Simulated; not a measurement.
# CH₂FGaOS: one molecule under many settings, part 2 of 2

Gaussian basis; the settings change from run to run. The steps go on from the part before.

**6. B97/cc-pVDZ**

Options: unrestricted orbitals, atoms shaken by 0.15 Å, density fitting with cc-pVTZ-jkfit, relativity set to none.

in.yaml reads:

```yaml
crystal:
  periodic: [false, false, false]
  atoms:
    - {symbol: O, position_ang: [-0.283555, -0.127769, 1.925861]}
    - {symbol: C, position_ang: [0.312320, -0.230361, 0.560556]}
    - {symbol: S, position_ang: [1.503466, -0.617845, 0.443957]}
    - {symbol: Ga, position_ang: [-0.701923, 0.300341, -1.279970]}
    - {symbol: F, position_ang: [-0.186622, 2.105432, -1.861106]}
    - {symbol: H, position_ang: [0.432089, -0.547561, 2.428118]}
    - {symbol: H, position_ang: [-0.936413, -0.792322, -2.421235]}
basis:
  gaussian: {orbitals: cc-pVDZ, fitting: {mean_field: cc-pVTZ-jkfit}}
magnetization: {spin_polarized: true, initial_magnetization: 0}
hamiltonian: {xc: {name: B97}, pseudopotentials: {relativity: none}}
```

Started as:

```bash
$ dft run in.yaml --threads 4 --pin off --events-out ev --progress --plain --max-ram 10444MiB
```

Output:

```text
Functional definition: B97
  name "B97"
  cite "Becke, J. Chem. Phys. 107, 8554 (1997) doi:10.1063/1.475007"
  parameter cx = 0.1943
  parameter cx0 = 0.8094
  parameter cx1 = 0.5073
  parameter cx2 = 0.7481
  parameter css0 = 0.1737
  parameter css1 = 2.3487
  parameter css2 = -2.4868
  parameter cos0 = 0.9454
  parameter cos1 = 0.7471
  parameter cos2 = -4.5961
  exchange = spin_sum(e_x_unif_s*poly(b97_u_x, cx0, cx1, cx2)) + cx*exact_x
  correlation = spin_sum(e_c_pw_same_spin*poly(b97_u_same, css0, css1, css2))
      + integral(e_c_pw_opposite_spin*poly(b97_u_opposite, cos0, cos1, cos2))
625 factors; integrals over basis functions are off by at most 1.6e-1 eV
mean field evaluation 1: about -69024.8194 eV, gradient 4.8e1 eV
mean field evaluation 2: about -68969.5819 eV, gradient 1.2e2 eV
mean field evaluation 4: about -69033.7018 eV, gradient 1.1e1 eV
mean field evaluation 8: about -69034.2125 eV, gradient 6.4e-2 eV
mean field evaluation 16: about -69034.2140 eV, gradient 4.9e-5 eV
mean field -69034.21404164 eV, -2536.9605729593 hartree, gradient 4.9e-5 eV, S^2 0.000000; 0 other end points of the search recorded, 0 dependent functions left out
reference -69034.21406731 eV, -2536.9605739027 hartree; 36, 36 occupied and 61, 61 virtual orbitals, 625 factors
Total energy: -69034.21406731 eV, -2536.9605739027 hartree
```

It took 3.5 s on 4 threads of Arm Neoverse V1, shared host.

⟨S²⟩ 0.000.

**7. RPA/aug-cc-pVDZ**

This run has atoms shaken by 0.03 Å.

in.yaml reads:

```yaml
crystal:
  periodic: [false, false, false]
  atoms:
    - {symbol: O, position_ang: [-0.334468, -0.146418, 1.824173]}
    - {symbol: C, position_ang: [0.152161, -0.252108, 0.612220]}
    - {symbol: S, position_ang: [1.634973, -0.781764, 0.180782]}
    - {symbol: Ga, position_ang: [-0.422054, 0.296973, -1.199280]}
    - {symbol: F, position_ang: [-0.196020, 1.952737, -1.523567]}
    - {symbol: H, position_ang: [0.337727, -0.483298, 2.414865]}
    - {symbol: H, position_ang: [-1.069113, -0.634292, -2.300051]}
basis:
  gaussian: {orbitals: aug-cc-pVDZ}
hamiltonian: {xc: {name: HF}}
correlation: {method: rpa}
```

Launched as before.

Output:

```text
Functional definition: HF
  name "HF"
  cite "Fock, Z. Phys. 61, 126 (1930) doi:10.1007/BF01340294"
  parent pbe
  exchange = exact_x
  correlation = 0
1524 factors; integrals over basis functions are off by at most 6.4e-4 eV
mean field evaluation 1: about -68953.9815 eV, gradient 4.0e1 eV
mean field evaluation 2: about -68954.0048 eV, gradient 4.0e1 eV
mean field evaluation 4: about -68957.3803 eV, gradient 3.4e0 eV
mean field evaluation 8: about -68957.4433 eV, gradient 2.7e-1 eV
mean field -68957.44394760 eV, -2534.1393240401 hartree, gradient 3.6e-6 eV, S^2 0.000000; 0 other end points of the search recorded, 0 dependent functions left out
17 core orbitals not correlated: weight in the atoms' cores, before any rotation towards them, 1.000 or more for the frozen orbitals, at most 0.000 for the correlated occupied ones
reference -68957.44394760 eV, -2534.1393240401 hartree; 19, 19 occupied and 114, 114 virtual orbitals, 1524 factors
Total energy: -68980.18083405 eV, -2534.9748892055 hartree
```

Wall time 2.9 s (4 threads of Arm Neoverse V1, shared host).

**8. BHLYP/pcseg-2**

Options: atoms shaken by 0.03 Å, D3(BJ) with three-body dispersion, the search for lower states set to full.

in.yaml reads:

```yaml
crystal:
  periodic: [false, false, false]
  atoms:
    - {symbol: O, position_ang: [-0.369233, -0.182833, 1.824863]}
    - {symbol: C, position_ang: [0.112619, -0.249978, 0.626037]}
    - {symbol: S, position_ang: [1.613235, -0.741230, 0.190181]}
    - {symbol: Ga, position_ang: [-0.544503, 0.269021, -1.211633]}
    - {symbol: F, position_ang: [-0.183867, 1.959309, -1.555234]}
    - {symbol: H, position_ang: [0.335046, -0.462427, 2.515371]}
    - {symbol: H, position_ang: [-1.013975, -0.603993, -2.345155]}
basis:
  gaussian: {orbitals: pcseg-2}
hamiltonian: {xc: {name: BHLYP}, dispersion: d3bjatm}
scf: {lower_state_search: full}
output: {forces: true}
```

The command is unchanged.

Output:

```text
Functional definition: BHLYP
  name "BHLYP"
  cite "Becke, J. Chem. Phys. 98, 1372 (1993) doi:10.1063/1.464304"
  cite "Becke, Phys. Rev. A 38, 3098 (1988) doi:10.1103/PhysRevA.38.3098"
  cite "Lee, Yang & Parr, Phys. Rev. B 37, 785 (1988) doi:10.1103/PhysRevB.37.785"
  parameter a = 0.5
  exchange = (1 - a)*b88_x + a*exact_x
  correlation = lyp_c
1372 factors; their error is unknown
mean field evaluation 1: about -69042.1969 eV, gradient 5.3e1 eV
mean field evaluation 2: about -69038.7911 eV, gradient 7.1e1 eV
mean field evaluation 4: about -69046.8414 eV, gradient 2.1e0 eV
mean field evaluation 8: about -69047.6141 eV, gradient 5.6e-1 eV
mean field evaluation 16: about -69047.6143 eV, gradient 2.9e-4 eV
mean field -69047.61433814 eV, -2537.4530247728 hartree, gradient 2.7e-5 eV, S^2 0.000000; 0 other end points of the search recorded, 0 dependent functions left out
the calculation of the forces begins
reference -69047.61452532 eV, -2537.4530316515 hartree; 36, 36 occupied and 159, 159 virtual orbitals, 1372 factors
Total energy: -69047.85831814 eV, -2537.4619908724 hartree
Atom 0 at    -0.369233    -0.182833     1.824863 Å, force     1.603325    -0.621439     1.855320 eV/Å
Atom 1 at     0.112619    -0.249978     0.626037 Å, force     0.010183     0.168944    -1.021127 eV/Å
Atom 2 at     1.613235    -0.741230     0.190181 Å, force    -0.201643     0.031313     0.153398 eV/Å
Atom 3 at    -0.544503     0.269021    -1.211633 Å, force     0.745166     0.466714     0.938576 eV/Å
Atom 4 at    -0.183867     1.959309    -1.555234 Å, force    -0.189734    -0.394405     0.140260 eV/Å
Atom 5 at     0.335046    -0.462427     2.515371 Å, force    -1.708531     0.641365    -1.786874 eV/Å
Atom 6 at    -1.013975    -0.603993    -2.345155 Å, force    -0.258767    -0.292491    -0.279553 eV/Å
Dipole moment:    -0.270368    -0.457721     0.409657 e Å
```

Wall time 3.5 s (4 threads of Arm Neoverse V1, shared host); peak memory 0.55 GiB.

Largest force 2.554 eV/Å, dipole 3.22 D.

**9. revPBE0/aug-cc-pVTZ**

Set apart from the defaults: charge -1, multiplicity 2, restricted open-shell orbitals, density fitting with def2-universal-jkfit, the search for lower states set to full.

in.yaml reads:

```yaml
crystal:
  periodic: [false, false, false]
  atoms:
    - {symbol: O, position_ang: [-0.340455, -0.159093, 1.813485]}
    - {symbol: C, position_ang: [0.141425, -0.220298, 0.598478]}
    - {symbol: S, position_ang: [1.632976, -0.750153, 0.169253]}
    - {symbol: Ga, position_ang: [-0.482801, 0.274148, -1.187577]}
    - {symbol: F, position_ang: [-0.229915, 1.975635, -1.545730]}
    - {symbol: H, position_ang: [0.331892, -0.478619, 2.443473]}
    - {symbol: H, position_ang: [-1.053122, -0.641620, -2.291373]}
basis:
  gaussian: {orbitals: aug-cc-pVTZ, fitting: {mean_field: def2-universal-jkfit}}
total_charge: -1
magnetization: {spin_polarized: false, initial_magnetization: 1}
hamiltonian: {xc: {name: revPBE0}}
scf: {lower_state_search: full}
```

Same command.

Output:

```text
Functional definition: revPBE0
  name "revPBE0"
  cite "Zhang & Yang, Phys. Rev. Lett. 80, 890 (1998) doi:10.1103/PhysRevLett.80.890"
  cite "Adamo & Barone, J. Chem. Phys. 110, 6158 (1999) doi:10.1063/1.478522"
  cite "Perdew, Burke & Ernzerhof, Phys. Rev. Lett. 77, 3865 (1996) doi:10.1103/PhysRevLett.77.3865"
  parameter a = 0.25
  parameter kappa = 1.245
  parameter beta = 0.06672455060314922
  exchange = (1 - a)*pbe_x(kappa = kappa, mu = beta*pi^2/3) + a*exact_x
  correlation = pbe_c(beta = beta)
659 factors; integrals over basis functions are off by at most 1.1e0 eV
mean field evaluation 1: about -69040.7594 eV, gradient 3.5e1 eV
mean field evaluation 2: about -69040.7561 eV, gradient 3.5e1 eV
mean field evaluation 4: about -69042.4332 eV, gradient 1.7e1 eV
mean field evaluation 8: about -69042.2450 eV, gradient 1.3e1 eV
mean field evaluation 16: about -69043.2493 eV, gradient 2.6e-5 eV
mean field evaluation 32: about -69040.7384 eV, gradient 1.9e1 eV
mean field evaluation 64: about -69042.9542 eV, gradient 1.6e0 eV
mean field evaluation 96: about -68899.7705 eV, gradient 2.9e2 eV
mean field evaluation 128: about -68033.5702 eV, gradient 4.5e2 eV
mean field evaluation 160: about -68935.5863 eV, gradient 1.7e2 eV
mean field evaluation 192: about -68924.4042 eV, gradient 2.5e2 eV
mean field evaluation 224: about -69043.0948 eV, gradient 6.1e0 eV
mean field -69043.24934474 eV, -2537.2926142240 hartree, gradient 5.0e-6 eV, S^2 0.750000; 18 other end points of the search recorded, 0 dependent functions left out
reference -69043.24941939 eV, -2537.2926169671 hartree; 37, 36 occupied and 256, 257 virtual orbitals, 659 factors
Total energy: -69043.24941939 eV, -2537.2926169671 hartree
```

It took 76 s on 4 threads of Arm Neoverse V1, shared host; peak memory 0.99 GiB.

**10. PBEsol/cc-pVTZ**

Options: atoms shaken by 0.03 Å, a grid of angular degree 23.

in.yaml reads:

```yaml
crystal:
  periodic: [false, false, false]
  atoms:
    - {symbol: O, position_ang: [-0.357799, -0.146893, 1.742349]}
    - {symbol: C, position_ang: [0.159932, -0.190702, 0.598902]}
    - {symbol: S, position_ang: [1.646053, -0.777606, 0.192742]}
    - {symbol: Ga, position_ang: [-0.492614, 0.277974, -1.226510]}
    - {symbol: F, position_ang: [-0.234932, 2.021334, -1.557217]}
    - {symbol: H, position_ang: [0.350149, -0.497294, 2.457094]}
    - {symbol: H, position_ang: [-1.073973, -0.671225, -2.237654]}
basis:
  gaussian: {orbitals: cc-pVTZ, final_grid: {core_spheres: 8, valence_spheres: 7, degree: 23}}
hamiltonian: {xc: {name: PBEsol}}
output: {forces: true}
```

Launched as before.

Output:

```text
Functional definition: PBEsol
  name "PBEsol"
  cite "Perdew et al., Phys. Rev. Lett. 100, 136406 (2008) doi:10.1103/PhysRevLett.100.136406"
  cite "Perdew, Burke & Ernzerhof, Phys. Rev. Lett. 77, 3865 (1996) doi:10.1103/PhysRevLett.77.3865"
  parent pbesol
  exchange = pbesol_x
  correlation = pbesol_c
1228 factors; their error is unknown
mean field evaluation 1: about -68947.9032 eV, gradient 7.4e1 eV
mean field evaluation 2: about -68893.4370 eV, gradient 1.8e2 eV
mean field evaluation 4: about -68956.7807 eV, gradient 1.6e1 eV
mean field evaluation 8: about -68957.2625 eV, gradient 3.2e-1 eV
mean field evaluation 16: about -68957.2217 eV, gradient 2.5e-4 eV
mean field -68957.22174824 eV, -2534.1311583640 hartree, gradient 4.0e-5 eV, S^2 0.000000; 0 other end points of the search recorded, 0 dependent functions left out
the calculation of the forces begins
reference -68957.22179157 eV, -2534.1311599564 hartree; 36, 36 occupied and 159, 159 virtual orbitals, 1228 factors
Total energy: -68957.22179157 eV, -2534.1311599564 hartree
Atom 0 at    -0.357799    -0.146893     1.742349 Å, force     0.269803    -0.447377     4.128093 eV/Å
Atom 1 at     0.159932    -0.190702     0.598902 Å, force     0.589621    -0.075901    -3.052090 eV/Å
Atom 2 at     1.646053    -0.777606     0.192742 Å, force     0.304194    -0.013962    -0.125396 eV/Å
Atom 3 at    -0.492614     0.277974    -1.226510 Å, force     0.551514     0.961507     1.008206 eV/Å
Atom 4 at    -0.234932     2.021334    -1.557217 Å, force    -0.092082    -0.710931     0.019810 eV/Å
Atom 5 at     0.350149    -0.497294     2.457094 Å, force    -1.395658     0.642358    -1.421052 eV/Å
Atom 6 at    -1.073973    -0.671225    -2.237654 Å, force    -0.227393    -0.355694    -0.557572 eV/Å
Dipole moment:    -0.182611    -0.432705     0.438562 e Å
```

Wall time 1.2 s (4 threads of Arm Neoverse V1, shared host).

Largest force 4.161 eV/Å, dipole 3.09 D.

**11. The runs in one table**

```tsv
level	charge	multiplicity	geometry	functions	energy (eV)	time
wB97X/def2-SVPD	-1	2	shaken	147	-69033.761	49 s
wB97/6-31G	0	1	shaken	73	-69037.639	2.1 s
revPBE0/def2-TZVP	0	3	relaxed	190	-69039.424	12 s
wB97X-V/def2-TZVPD	1	2	relaxed	235	-69032.453	23 s
B97/cc-pVDZ	0	1	shaken	97	-69034.214	3.5 s
RPA/aug-cc-pVDZ	0	1	shaken	150	-68980.181	2.9 s
BHLYP/pcseg-2	0	1	shaken	195	-69047.858	3.5 s
revPBE0/aug-cc-pVTZ	-1	2	relaxed	293	-69043.249	76 s
PBEsol/cc-pVTZ	0	1	shaken	195	-68957.222	1.2 s
```

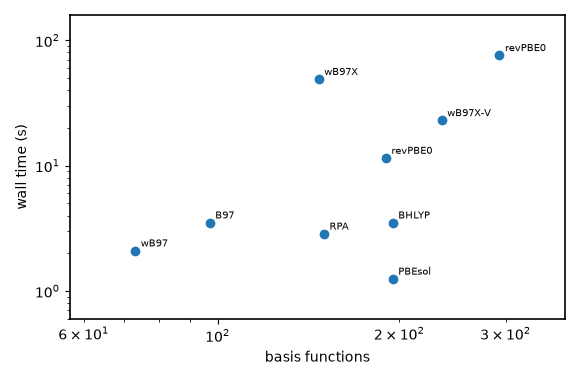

Wall time against the number of basis functions (shared host).

**12. Summary of results**

What follows sums up all 2 parts.

| quantity | value |
| --- | --- |
| runs | 9 |
| quickest | PBEsol/cc-pVTZ, 1.2 s |
| slowest | revPBE0/aug-cc-pVTZ, 76 s |

**Reading.** The runs differ in state or geometry as well as level, so their energies can't be set against each other. revPBE0/aug-cc-pVTZ took 61 times as long as PBEsol/cc-pVTZ. The jobs differ in tasks and options as well as level.
